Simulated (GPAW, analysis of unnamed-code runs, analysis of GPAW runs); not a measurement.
# N-H pair in ZnSe: local vibrational mode against experiment (GPAW)

Aim: the local vibrational mode of the N-H pair in ZnSe, to be set beside the measurement. Set-up: PBEsol, plane waves 500 eV, 32-site cell, PBEsol lattice, k: the single point 1/4 1/4 1/4. The model is a cell of 32 host atoms with N put on another atom's site and H put in between. The frequencies come from force constants among the defect atom and its neighbours, with the masses of the isotopes named. A local or semilocal functional is the cheapest first rung.

What was measured. N-H stretch, 1H: 3194 cm⁻¹ at 9 K, by FTIR absorption and Raman spectroscopy (quoted in “Hydrogen in Compound Semiconductors”, 1993, E.E. Haller, quoting earlier work). N-H wag, 1H: 783 cm⁻¹ at 9 K, by FTIR absorption and Raman spectroscopy (quoted in “Hydrogen in Compound Semiconductors”, 1993, E.E. Haller, quoting earlier work). The calculation is set beside it at the end.

Method: GPAW plane-wave PAW DFT, PBEsol; relaxation of all atoms of a defect supercell, in GPAW 26.7.0.

## 1. Set-up

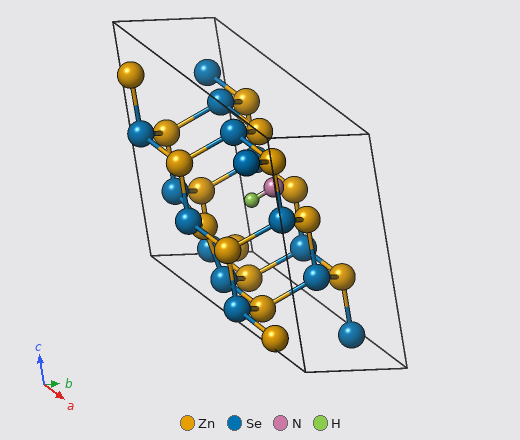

The cell as given, slightly off an axis (zinc orange, selenium blue, nitrogen pink, hydrogen green).

The cell holds 33 atoms: 16 Zn, 15 Se, 1 N and 1 H. Cell: a = 9.757 Å, b = 9.757 Å, c = 9.757 Å, α = 109.5°, β = 109.5°, γ = 109.5°. It derives from ZnSe (space group F-43m). Nearest the centre at fractional (0.460, 0.710, 0.460): H33 at 0.38 Å, N28 at 0.62 Å, Zn7 at 2.50 Å, Zn16 at 2.58 Å, Zn9 at 2.59 Å, Zn12 at 2.60 Å, Se22 at 3.68 Å, Se19 at 3.68 Å.

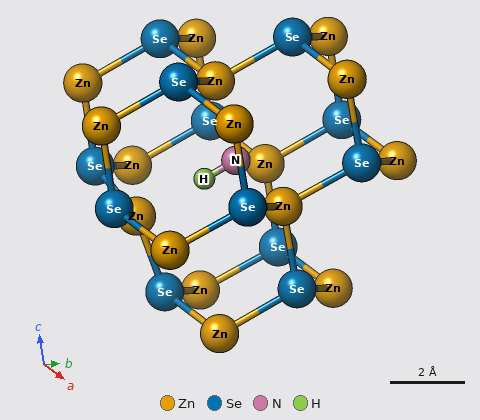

The atoms within 5 Å of the centre.

The host's primitive cell comes from a first run (GPAW plane-wave PAW DFT, PBEsol; relaxation of cell and atoms of a defect-free cell): vectors of 3.983, 3.983 and 3.983 Å. That is 22.34 Å³ an atom, 1.8 % under the diffraction cell's volume. The supercell is built on it.

## 2. Relaxation, charge 0

Every later number rests on the structure around the defect, so the atoms are relaxed at the host's lattice first.

Input file run.py:

```python
import numpy as np
from ase.io import read, write
from ase.parallel import parprint, world
from gpaw import GPAW, PW
from gpaw import setup_paths
from ase.optimize import BFGS

setup_paths.insert(0, '.')
atoms = read('POSCAR')
calc = GPAW(mode=PW(500),
            xc='PBEsol',
            kpts=[[0.25, 0.25, 0.25]],
            occupations={'name': 'fermi-dirac', 'width': 0.01},
            nbands=152,
            convergence={'density': 1e-05, 'forces': 0.001},
            maxiter=150,
            symmetry='off',
            txt='gpaw.txt')
atoms.calc = calc
opt = BFGS(atoms, trajectory='relax.traj', logfile='-')
done = opt.run(fmax=0.01, steps=80)
parprint('Converged:', done)
energy = atoms.get_potential_energy()
forces = atoms.get_forces()
parprint(f'Energy: {energy:.6f} eV, largest force {np.linalg.norm(forces, axis=1).max():.4f} eV/A')
calc.write('gs.gpw')
write('final.xyz', atoms)
for s in range(calc.get_number_of_spins()):
    parprint('Levels (eV), spin', s, calc.get_eigenvalues(kpt=0, spin=s)[-16:].round(3))
```

Input file POSCAR:

```
Zn Se N  Se H 
 1.0000000000000000
    -5.6329500685401630    5.6329500685401639   -5.6329500685401639
     5.6329500685401639    5.6329500685401639    5.6329500685401639
     5.6329500685401639   -5.6329500685401630   -5.6329500685401630
 Zn  Se  N   Se  H  
  16  11   1   4   1
Direct
 -0.0024890798278326 -0.0014937846210826 -0.0014562268964892
 -0.0012514826206090  0.2492015096729105  0.7510862631319192
  0.0024046408901990  0.5012528775759533  0.5006318329765443
  0.0019833298458939  0.7502373986571181  0.2497039018653512
  0.2519173401724220 -0.0003624044878774  0.7500711127549293
  0.2504682545381500  0.2520793474982579  0.4998346031958711
  0.2048716277156151  0.4523887775774779  0.2039068794309153
  0.2498651090666630  0.7477945852475431 -0.0004238134383711
  0.5010939820759849 -0.0000824039268704  0.4985901614875595
  0.5014182613833641  0.2510275360178230  0.2524799012351863
  0.4998510555900550  0.4999227114952755 -0.0021217024090366
  0.5020898162638572  0.7501618179950076  0.7515234304193812
  0.7480048947518991  0.0000177545608153  0.2485457947963055
  0.7480218454564384  0.2477049880737228 -0.0017026079487540
  0.7516092616643740  0.4993760834661611  0.7511418519706300
  0.7477838044311695  0.7483658051560984  0.4978908660153048
  0.0014291836859712 -0.0010707477483000  0.7500351122492473
  0.0021038938463324  0.2501494913801207  0.5014772542497045
 -0.0009690868456987  0.4978917296398622  0.2500843827614361
  0.0016307393306852  0.7494519018937847  0.0012422136885541
  0.2516647161747017  0.0018549853801237  0.5023669736944614
  0.2495356396845624  0.2493592783666062  0.2516090091066221
  0.2512937979925638  0.4994009922455351 -0.0010746788073169
  0.2504743869039937  0.7517469502832704  0.7521638126638891
  0.4986130783077599 -0.0002230552518819  0.2478131766670328
  0.5014611579752114  0.2507309374591253  0.0023976669039330
  0.5002770964457390  0.4991206933602083  0.7515964843284186
  0.5242815360991482  0.7731459437403635  0.5239988441593187
  0.7489249494219771  0.0009060070169347  0.0012003788204260
  0.7479570136132819  0.2477180760708632  0.7486444559970072
  0.7516596291354123  0.4996970279550554  0.5015591214546704
  0.7494554052597656  0.7497421106909231  0.2517335547502609
  0.4224845885702413  0.6709189085934487  0.4201431680634895
```

Command:

```
> gpaw-setup -f PBEsol H N Se Zn
> OMP_NUM_THREADS=1 mpirun -n 4 gpaw python run.py > stdout
```

What it wrote:

```text
__  _  _
 | _ |_)|_||  |
 |__||  | ||/\| - 26.7.0

Input parameters:
  mode=PW(ecut=500.0),
  convergence={'density': 1e-05, 'forces': 0.001},
  kpts=KPoints(kpts=array([[0.25, 0.25, 0.25]])),
  maxiter=150,
  nbands=152,
  occupations=Occupations(name='fermi-dirac', width=0.01),
  symmetry=Symmetry(point_group=False, time_reversal=False),
  xc=XC(name='PBEsol')

Diagonalizing LCAO Hamiltonian
Converting LCAO to pw mode

                                 Se
                              Zn

                                    Zn
                          Se
                       Zn      Se
                            Zn
                   Se           H N
                Zn  Zn        Zn  Zn
                        Se             Se
                      Zn            Zn
            Se            Se  Se
                 Se        Zn
               Zn            ZnSZn
                       Se
                    Zn
                        Se  Se
                         Zn

Atoms  # Å, Bohr magnetons
|    | symbol |         x |         y |         z |    initial magnetic moments |
|----|--------|-----------|-----------|-----------|-----------------------------|
|  0 |     Zn | -0.002596 | -0.014232 |  0.013809 | ( 0.0000,  0.0000,  0.0000) |
|  1 |     Zn |  5.641621 | -2.834141 | -2.820042 | ( 0.0000,  0.0000,  0.0000) |
|  2 |     Zn |  5.630021 |  0.017044 | -0.010047 | ( 0.0000,  0.0000,  0.0000) |
|  3 |     Zn |  5.621447 |  2.830652 |  2.808308 | ( 0.0000,  0.0000,  0.0000) |
|  4 |     Zn |  2.804034 | -2.808117 | -5.646192 | ( 0.0000,  0.0000,  0.0000) |
|  5 |     Zn |  2.824619 |  0.015282 | -2.806468 | ( 0.0000,  0.0000,  0.0000) |
|  6 |     Zn |  2.542849 |  2.553718 |  0.245654 | ( 0.0000,  0.0000,  0.0000) |
|  7 |     Zn |  2.802425 |  5.622155 |  2.807199 | ( 0.0000,  0.0000,  0.0000) |
|  8 |     Zn | -0.014568 |  0.013640 | -5.631635 | ( 0.0000,  0.0000,  0.0000) |
|  9 |     Zn |  0.011768 |  2.816283 | -2.832645 | ( 0.0000,  0.0000,  0.0000) |
| 10 |     Zn | -0.011548 |  5.643627 |  0.012355 | ( 0.0000,  0.0000,  0.0000) |
| 11 |     Zn |  5.630671 |  2.820577 | -2.835917 | ( 0.0000,  0.0000,  0.0000) |
| 12 |     Zn | -2.813328 |  2.813528 | -5.613420 | ( 0.0000,  0.0000,  0.0000) |
| 13 |     Zn | -2.827851 |  5.618470 | -2.808669 | ( 0.0000,  0.0000,  0.0000) |
| 14 |     Zn |  2.810328 |  2.815593 | -5.651961 | ( 0.0000,  0.0000,  0.0000) |
| 15 |     Zn |  2.807873 |  5.623142 | -2.801316 | ( 0.0000,  0.0000,  0.0000) |
| 16 |     Se |  4.210828 | -4.222891 | -4.238992 | ( 0.0000,  0.0000,  0.0000) |
| 17 |     Se |  4.222025 | -1.403866 | -1.427568 | ( 0.0000,  0.0000,  0.0000) |
| 18 |     Se |  4.218771 |  1.390428 |  1.401345 | ( 0.0000,  0.0000,  0.0000) |
| 19 |     Se |  4.219437 |  4.223814 |  4.205442 | ( 0.0000,  0.0000,  0.0000) |
| 20 |     Se |  1.422642 | -1.401744 | -4.236974 | ( 0.0000,  0.0000,  0.0000) |
| 21 |     Se |  1.416308 |  1.392949 | -1.418294 | ( 0.0000,  0.0000,  0.0000) |
| 22 |     Se |  1.391522 |  4.234680 |  1.403629 | ( 0.0000,  0.0000,  0.0000) |
| 23 |     Se |  7.060545 |  1.408562 | -1.413258 | ( 0.0000,  0.0000,  0.0000) |
| 24 |     Se | -1.414000 |  1.411487 | -4.205838 | ( 0.0000,  0.0000,  0.0000) |
| 25 |     Se | -1.398845 |  4.223555 | -1.425857 | ( 0.0000,  0.0000,  0.0000) |
| 26 |     Se |  4.227192 |  1.395852 | -4.240219 | ( 0.0000,  0.0000,  0.0000) |
| 27 |      N |  4.353500 |  4.356685 | -1.549819 | ( 0.0000,  0.0000,  0.0000) |
| 28 |     Se | -4.206792 |  4.216999 | -4.220315 | ( 0.0000,  0.0000,  0.0000) |
| 29 |     Se |  1.399256 |  1.391511 | -7.034898 | ( 0.0000,  0.0000,  0.0000) |
| 30 |     Se |  1.405965 |  4.223572 | -4.244550 | ( 0.0000,  0.0000,  0.0000) |
| 31 |     Se |  1.419618 |  7.026902 | -1.416388 | ( 0.0000,  0.0000,  0.0000) |
| 32 |      H |  3.766064 |  3.792442 | -0.967227 | ( 0.0000,  0.0000,  0.0000) |

Unit cell  # Å
| periodic |         x |         y |         z |  lengths |     angles |
|----------|-----------|-----------|-----------|----------|------------|
|      yes | -5.632950 |  5.632950 | -5.632950 | 9.756556 | 109.471221 |
|      yes |  5.632950 |  5.632950 |  5.632950 | 9.756556 | 109.471221 |
|      yes |  5.632950 | -5.632950 | -5.632950 | 9.756556 | 109.471221 |

Number of symmetries: 1
Symmetry operations  # r_c * U_cc + t_c -> r_c
|   | kind |            matrix            |
|---|------|------------------------------|
| 0 |  E   |  1, 0, 0,  0, 1, 0,  0, 0, 1 |

BZ-sampling:
  Number of BZ points: 1
  Number of IBZ points: 1

K-points  # in reciprocal-cell coordinates
|   |                                coordinates |     weight |
|---|--------------------------------------------|------------|
| 0 | (  0.25000000,   0.25000000,   0.25000000) | 1.00000000 |

Plane wave coefficients: 18060
Cutoff: 500.0 eV

Spin-components: 1 (collinear spins)
Bands:           152
Projectors:      179
Spin-degeneracy: 2
Datatype:        complex128

Density:
  Valence electrons: 288.0
  Components: 1
  Grid points: [54 54 54]
  Charge: 0.0  # |e|

Potential:
  Grid points: [54 54 54]

species:
  Zn:
    name:    Zinc
    Z:       30.0
    valence: 12
    core:    18
    charge:  0.0  # [|e|]
    compensation charges:
      type: gauss
      rc: 0.37  # [Å]
      lmax: 2
    cutoffs:
      filter: 2.14  # [Å]
      core: 2.28  # [Å]
    projectors
    | kind |    occ | energy [eV] | rcut [Å] |
    |------|--------|-------------|----------|
    |   4s |  2.000 |      -5.996 |    1.286 |
    |   4p |  0.000 |      -1.076 |    1.270 |
    |   3d | 10.000 |     -10.170 |    1.180 |
    |    s |        |      21.215 |    1.286 |
    |    p |        |      26.135 |    1.270 |
    |    d |        |      17.041 |    1.180 |

    Using partial waves for Zn as LCAO basis

  Se:
    name:    Selenium
    Z:       34.0
    valence: 6
    core:    28
    charge:  0.0  # [|e|]
    compensation charges:
      type: gauss
      rc: 0.27  # [Å]
      lmax: 2
    cutoffs:
      filter: 1.77  # [Å]
      core: 2.67  # [Å]
    projectors
    | kind |    occ | energy [eV] | rcut [Å] |
    |------|--------|-------------|----------|
    |   4s |  2.000 |     -17.281 |    0.847 |
    |   4p |  4.000 |      -6.511 |    1.005 |
    |    s |        |       9.930 |    0.847 |
    |    p |        |      20.700 |    1.005 |
    |    d |        |       0.000 |    0.847 |

    Using partial waves for Se as LCAO basis

  N:
    name:    Nitrogen
    Z:       7.0
    valence: 5
    core:    2
    charge:  0.0  # [|e|]
    compensation charges:
      type: gauss
      rc: 0.18  # [Å]
[...]
| 27 |      N |  4.414487 |  4.417941 | -1.607184 | ( 0.0000,  0.0000,  0.0000) |
[...]
| 32 |      H |  3.814294 |  3.819677 | -1.008632 | ( 0.0000,  0.0000,  0.0000) |

Unit cell  # Å
| periodic |         x |         y |         z |  lengths |     angles |
|----------|-----------|-----------|-----------|----------|------------|
|      yes | -5.632950 |  5.632950 | -5.632950 | 9.756556 | 109.471221 |
|      yes |  5.632950 |  5.632950 |  5.632950 | 9.756556 | 109.471221 |
|      yes |  5.632950 | -5.632950 | -5.632950 | 9.756556 | 109.471221 |

Initialization done in: 1.179 s

convergence criteria:
- Maximum integral of absolute [dens]ity change: 1e-05 electrons / valence electron
- Maximum change in the atomic [forces] across last 2 cycles: 0.001 eV/Ang OR
Maximum error relative to the maximum force is below inf
- Maximum [total energy] change in last 3 cyles: 0.0005 eV / valence electron
- Maximum integral of absolute [eigenst]ate change: 4e-08 eV^2 / valence electron
maximum number of iterations: 150

SCF iterations
|iter     | |      energy | eigst |  dens |force |
|---------|-|-------------|-------|-------|------|
|iter:   1| | -114.732302c| -4.38 |       |      |
|iter:   2| | -114.732302c| -5.38 | -4.32 |      |
|iter:   3| | -114.732295c| -5.53 | -4.36 |      |
|iter:   4| | -114.732295c| -6.11 | -4.75 |      |
|iter:   5| | -114.732295c| -6.68 | -5.04c|      |
|iter:   6| | -114.732295c| -7.44c| -5.38c|-1.95 |
|iter:   7| | -114.732295c| -7.74c| -5.81c|-3.25c|

Converged in 7 steps
SCF loop duration: 23.740 s (3.391 s/step)
Energy contributions relative to reference atoms: (reference = -1773527.118338)

Energy contributions:
  Kinetic:         173.179624
  Coulomb:        -145.818368
  Zero:             -0.928035
  External:          0.000000
  Xc:             -141.165516
  Entropy:          -0.000000
  Spinorbit:         0.000000
  ----------------------------
  Free energy:    -114.732295
  Extrapolated:   -114.732295

dipole moment: (120.436219, 120.637908, -39.600807)  # |e|*Ang

Fermi level: 4.619
Eigenvalues  # (at kpt = [0.250, 0.250, 0.250])
| band index |      eig [eV] | occ [0-2] |
|------------|---------------|-----------|
[...]
|        ... |               |           |
[...]
Gap: 2.715 eV
Transition (v -> c):
  (s=0, k=0, n=143, [0.25, 0.25, 0.25]) -> (s=0, k=0, n=144, [0.25, 0.25, 0.25])
No difference between direct/indirect transitions

Forces  # eV/Ang
|        x |        y |        z |
|----------|----------|----------|
[...]
Se
                              Zn

                                   Zn
                          Se
                       Zn      Se
                           Zne
                   Se          H N
                Zn  Zn         Zn Zn
                        Se            Se
                     Zn            Zn
            Se            Se Se
                           Zn  Se
               ZnSe         Zn  Zn
                      Se

                   Zn   Se  Se
                         Zn

Atoms  # Å, Bohr magnetons
|    | symbol |         x |         y |         z |    initial magnetic moments |
|----|--------|-----------|-----------|-----------|-----------------------------|
[...]
|  8 |     Zn | -0.159839 | -0.157896 | -5.942038 | ( 0.0000,  0.0000,  0.0000) |
|  9 |     Zn | -0.023008 |  2.838971 | -2.887244 | ( 0.0000,  0.0000,  0.0000) |
| 10 |     Zn | -0.023601 |  5.698020 | -0.028927 | ( 0.0000,  0.0000,  0.0000) |
| 11 |     Zn |  5.472889 |  3.119831 | -2.664314 | ( 0.0000,  0.0000,  0.0000) |
| 12 |     Zn | -2.846804 |  2.777386 | -5.609156 | ( 0.0000,  0.0000,  0.0000) |
| 13 |     Zn | -2.812993 |  5.605945 | -2.796079 | ( 0.0000,  0.0000,  0.0000) |
| 14 |     Zn |  2.785681 |  2.786476 | -5.600452 | ( 0.0000,  0.0000,  0.0000) |
| 15 |     Zn |  3.118389 |  5.475959 | -2.665525 | ( 0.0000,  0.0000,  0.0000) |
[...]
| 23 |     Se |  6.977934 |  1.479085 | -1.453453 | ( 0.0000,  0.0000,  0.0000) |
| 24 |     Se | -1.370507 |  1.346575 | -4.300903 | ( 0.0000,  0.0000,  0.0000) |
| 25 |     Se | -1.410600 |  4.200307 | -1.390229 | ( 0.0000,  0.0000,  0.0000) |
| 26 |     Se |  4.262385 |  1.478743 | -4.169173 | ( 0.0000,  0.0000,  0.0000) |
| 27 |      N |  4.414639 |  4.418046 | -1.607357 | ( 0.0000,  0.0000,  0.0000) |
| 28 |     Se | -4.237509 |  4.230539 | -4.218988 | ( 0.0000,  0.0000,  0.0000) |
| 29 |     Se |  1.395333 |  1.396000 | -7.053466 | ( 0.0000,  0.0000,  0.0000) |
| 30 |     Se |  1.477664 |  4.263404 | -4.169634 | ( 0.0000,  0.0000,  0.0000) |
| 31 |     Se |  1.477851 |  6.980072 | -1.453303 | ( 0.0000,  0.0000,  0.0000) |
| 32 |      H |  3.814832 |  3.819969 | -1.008979 | ( 0.0000,  0.0000,  0.0000) |

Unit cell  # Å
| periodic |         x |         y |         z |  lengths |     angles |
|----------|-----------|-----------|-----------|----------|------------|
|      yes | -5.632950 |  5.632950 | -5.632950 | 9.756556 | 109.471221 |
|      yes |  5.632950 |  5.632950 |  5.632950 | 9.756556 | 109.471221 |
|      yes |  5.632950 | -5.632950 | -5.632950 | 9.756556 | 109.471221 |

Initialization done in: 1.169 s

convergence criteria:
- Maximum integral of absolute [dens]ity change: 1e-05 electrons / valence electron
- Maximum change in the atomic [forces] across last 2 cycles: 0.001 eV/Ang OR
Maximum error relative to the maximum force is below inf
- Maximum [total energy] change in last 3 cyles: 0.0005 eV / valence electron
- Maximum integral of absolute [eigenst]ate change: 4e-08 eV^2 / valence electron
maximum number of iterations: 150

SCF iterations
|iter     | |      energy | eigst |  dens |force |
|---------|-|-------------|-------|-------|------|
|iter:   1| | -114.732314c| -4.58 |       |      |
|iter:   2| | -114.732314c| -5.61 | -4.44 |      |
|iter:   3| | -114.732309c| -5.67 | -4.48 |      |
|iter:   4| | -114.732309c| -6.34 | -4.88 |      |
|iter:   5| | -114.732309c| -6.85 | -5.15c|      |
|iter:   6| | -114.732309c| -7.66c| -5.54c|-1.78 |
|iter:   7| | -114.732309c| -7.48c| -5.86c|-3.28c|

Converged in 7 steps
SCF loop duration: 21.868 s (3.124 s/step)
Energy contributions relative to reference atoms: (reference = -1773527.118338)

Energy contributions:
  Kinetic:         173.198495
  Coulomb:        -145.832617
  Zero:             -0.928029
  External:          0.000000
  Xc:             -141.170158
  Entropy:          -0.000000
  Spinorbit:         0.000000
  ----------------------------
  Free energy:    -114.732309
  Extrapolated:   -114.732309

dipole moment: (120.434888, 120.633986, -39.566466)  # |e|*Ang

Fermi level: 4.619
Eigenvalues  # (at kpt = [0.250, 0.250, 0.250])
| band index |      eig [eV] | occ [0-2] |
|------------|---------------|-----------|
[...]
|        ... |               |           |
[...]
|        144 |         6.072 |     0.000 |
|        145 |         6.332 |     0.000 |
|        146 |         6.501 |     0.000 |
|        147 |         6.501 |     0.000 |
|        148 |         6.770 |     0.000 |
|        149 |         7.164 |     0.000 |
|        150 |         7.348 |     0.000 |
|        151 |         7.348 |     0.000 |

Gap: 2.715 eV
Transition (v -> c):
  (s=0, k=0, n=143, [0.25, 0.25, 0.25]) -> (s=0, k=0, n=144, [0.25, 0.25, 0.25])
No difference between direct/indirect transitions

Forces  # eV/Ang
|        x |        y |        z |
|----------|----------|----------|
[...]
|  0.00021 | -0.00184 |  0.00250 |  # Se  25
|  0.00237 | -0.00069 | -0.00115 |  # Se  26
|  0.00487 | -0.00565 |  0.00635 |  # N   27
|  0.00011 | -0.00330 | -0.00191 |  # Se  28
|  0.00249 |  0.00184 |  0.00270 |  # Se  29
|  0.00134 |  0.00242 |  0.00038 |  # Se  30
| -0.00076 | -0.00112 | -0.00184 |  # Se  31
|  0.00133 | -0.00034 |  0.00002 |  # H   32

# Writing to gs.gpw (mode='')
```

Run time: 21 min. Hardware: 4 MPI ranks of Arm Neoverse V1, shared host; peak memory 1.4 GiB; 83 min of CPU time.

(Continued in part 2 of 2.)

[Logs are printed without paths, hosts, clocks, repeated set-up lines and the standing remarks that a program may print on its own settings, such as how far it seeks lower states.]

[Hosts, paths, dates, database ids (printed as entryN), source tags and the programs' standing remarks are cut or masked in the printed files.]

[For some hosts the program warned that the k-mesh of the response run may be too coarse for force constants and the static dielectric constant; such warnings are not shown here.]
